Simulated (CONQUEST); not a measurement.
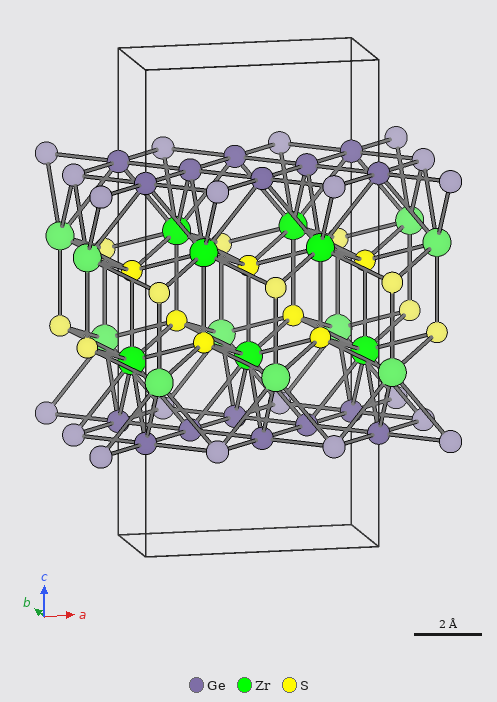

Figure 1. The structure (ball-and-stick view of the 2 × 1 repeat of the cell, with the vacuum cut short, seen slightly off an axis; neighbours outside the cell are drawn fainter). An atom can appear more than once, as a periodic image. Near neighbours in the periodic cell (some may lie outside the picture): Ge has 4 Ge at 2.56 Å and 2 Zr at 2.86 Å; Zr has 4 Ge at 2.86 Å and 5 S at 2.69 to 2.77 Å; S has 5 Zr at 2.69 to 2.77 Å.

**Band-structure run, with input and output: ZrGe$_{2}$S**

System: ZrGe$_{2}$S (slab, 8 atoms in the cell).
Method: Kohn-Sham DFT of a periodic cell, B86bPBE, PseudoDojo NC PBE, no spin polarisation (CONQUEST 1.3).

The structure derives from an entry of the Crystallography Open Database. It belongs to a series of runs on one base structure; here: the (0 0 1) slab of ZrGeS, cut from the database cell, not relaxed.

**The input**
```
IO.Title ZrGe2S
IO.Coordinates coords.dat
IO.FractionalAtomicCoords T
IO.Iprint 2
IO.Iprint_init 1
General.NumberOfSpecies 3
General.PseudopotentialType hamann
General.DistanceUnits A
General.FunctionalType -105130
General.DifferentFunctional T
AtomMove.TypeOfRun static
AtomMove.FullStress T
Grid.GridCutoff 80
DM.SolutionMethod diagon
Diag.MPMesh F
Diag.kT 0.00367493
minE.SCTolerance 1e-6
Diag.SmearingType 1
Diag.MPOrder 1
SC.MaxIters 100
SC.KerkerPreCondition T
SC.KerkerFactor 0.3
SC.LinearMixingFactor 0.3
minE.SelfConsistent F
General.LoadRho T
Diag.KspaceLines T
Diag.NumKptLines 9
Diag.NumKpts 6
IO.writeDOS T
%block ChemicalSpeciesLabel
1 72.610 Ge
2 91.220 Zr
3 32.070 S
%endblock
%block Diag.KpointLines
0.000000 0.000000 0.000000
0.000000 0.500000 0.000000
0.000000 0.500000 0.000000
0.500000 0.500000 0.000000
0.500000 0.500000 0.000000
0.000000 0.000000 0.000000
0.000000 0.000000 0.000000
0.000000 0.000000 0.500000
0.000000 0.000000 0.500000
0.000000 0.500000 0.500000
0.000000 0.500000 0.500000
0.500000 0.500000 0.500000
0.500000 0.500000 0.500000
0.000000 0.000000 0.500000
0.000000 0.500000 0.000000
0.000000 0.500000 0.500000
0.500000 0.500000 0.000000
0.500000 0.500000 0.500000
%endblock
```

Machine: 1 thread of AMD EPYC (Zen 3), 24 GiB of memory available, shared host.

Run as:
```bash
Conquest (self-consistent run, then this one in the same folder)
```

**The program's output**
```
Simulation cell dimensions:     3.6260 A  x     3.6260 A  x    23.0190 A

      Atomic coordinates (A )
         Atom         X         Y         Z  Species
            1    0.0000    0.0000   29.3267        1
            2    3.4261    3.4261   29.3267        1
            3    3.4261    0.0000   25.1442        2
            4    0.0000    3.4261   23.5986        3
            5    3.4261    0.0000   19.9010        3
            6    0.0000    3.4261   18.3554        2
            7    0.0000    0.0000   14.1729        1
            8    3.4261    3.4261   14.1729        1
    Using
        This calculation includes non-local pseudopotentials,
         with a maximum core radius of      8.21534024

    Job title: ZrGe2S
    Job to be run: static calculation

    Ground state search:
      Support functions represented with PAO basis
      1:1 PAO to SF mapping
      Non-spin-polarised electrons
      Solving for the K matrix using diagonalisation
      Using order  1 Methfessel-Paxton smearing

    Integration grid size:     32 x   32 x  180

    Integration grid spacing:  0.113 A  x 0.113 A  x 0.128 A

    Number of species:  3
    --------------------------------------------------------
    |   #  mass (au)  Charge (e)  SF Rad (A )  NSF  Label  |
    --------------------------------------------------------
    |   1     72.610      14.000        3.964   13  Ge     |
    |   2     91.220      12.000        4.476   16  Zr     |
    |   3     32.070       6.000        3.453    8  S      |
    --------------------------------------------------------

    LibXC version:  6. 2. 2
    Using the GGA functional Becke 86 with modified gradient correction
    Using the GGA functional Perdew, Burke & Ernzerhof

           radial cut-off to be used is taken to be max PAO cut-off radius for this species:    7.094792

           greatest ang. mom. for making density from PAOs:  2

           radial cut-off to be used is taken to be max PAO cut-off radius for this species:    8.215340

           greatest ang. mom. for making density from PAOs:  2

           radial cut-off to be used is taken to be max PAO cut-off radius for this species:    6.083497

           greatest ang. mom. for making density from PAOs:  1
    Minimum blocs/proc is     2880. Maximum blocs/proc is     2880
    set_atom_dens: In set_atomic_density, electrons :      92.000000000000
 matrix_size & matrix_size_padH =          100         100

    Screened ion int: energy:    -369.771040157456 Ha

          Harris-Foulkes Energy            :      -480.904389087250365 Ha
          GroundState Energy (kT --> 0)    :      -480.904520357208014 Ha
          Free Energy (E-TS)               :      -480.904585992186867 Ha
          DFT Total Energy                 :      -480.901248295981986 Ha
          Total number of electrons        :        92.000046905686531
      | Number of electrons      =        92.000047
      |* band energy as 2Tr[K.H] =       -80.470304265489460 Ha
      |  screened ion-ion energy =      -369.771040157455786 Ha
      |  Ha correction           =         2.263533812557126 Ha
      |  XC correction           =       -32.926578476862247 Ha
      | GS Energy with kT -> 0   =      -480.904520357208014 Ha
      | Free Energy as E-TS      =      -480.904585992186867 Ha
      |* Harris-Foulkes energy   =      -480.904389087250365 Ha
      |* DFT total energy        =      -480.901248295981986 Ha
      |  estimated accuracy      =        -0.003140791268379 Ha
    get_E_and_F: Change in energy during last step of electronic optimisation:  0.00000E+00

    BIBLIOGRAPHY: Please consider citing the following references in the conquest.bib file

    CONQUEST:         Bowler2002pt, Miyazaki2004, Nakata2020
    Basis:            Bowler2019
    DM:               Bowler:2006xr
    Pseudopotentials: Hamann2013, Bowler2019
    XC references from LibXC:
      A. D. Becke.,  J. Chem. Phys. 84, 4524 (1986)
      J. P. Perdew, K. Burke, and M. Ernzerhof.,  Phys. Rev. Lett. 77, 3865 (1996)

    Warnings written to file Conquest_warnings; please check
```

**File coords.dat**
```
    3.6260000000     0.0000000000     0.0000000000
    0.0000000000     3.6260000000     0.0000000000
    0.0000000000     0.0000000000    23.0190000000
8
  0.0000000000   0.0000000000   0.6741821970 1 T T T
  0.5000000000   0.5000000000   0.6741821970 1 T T T
  0.5000000000   0.0000000000   0.5780336240 2 T T T
  0.0000000000   0.5000000000   0.5425004560 3 T T T
  0.5000000000   0.0000000000   0.4574995440 3 T T T
  0.0000000000   0.5000000000   0.4219663760 2 T T T
  0.0000000000   0.0000000000   0.3258178030 1 T T T
  0.5000000000   0.5000000000   0.3258178030 1 T T T
```

**Summary**

| quantity | value |
| --- | --- |
| outcome | converged |
| electrons treated | 92 |
| gap on the band path | 0.00 eV |
| wall time | 11 s |
| peak memory | 0.46 GiB |

**Notes**

Further notes kept with the run: read_and_write: Functional in input file differs to pseudopotential but proceeding: -105130 101. Points of doubt noted for this run: output prints bohr positions as angstrom; potential of other functional; small atomic basis.
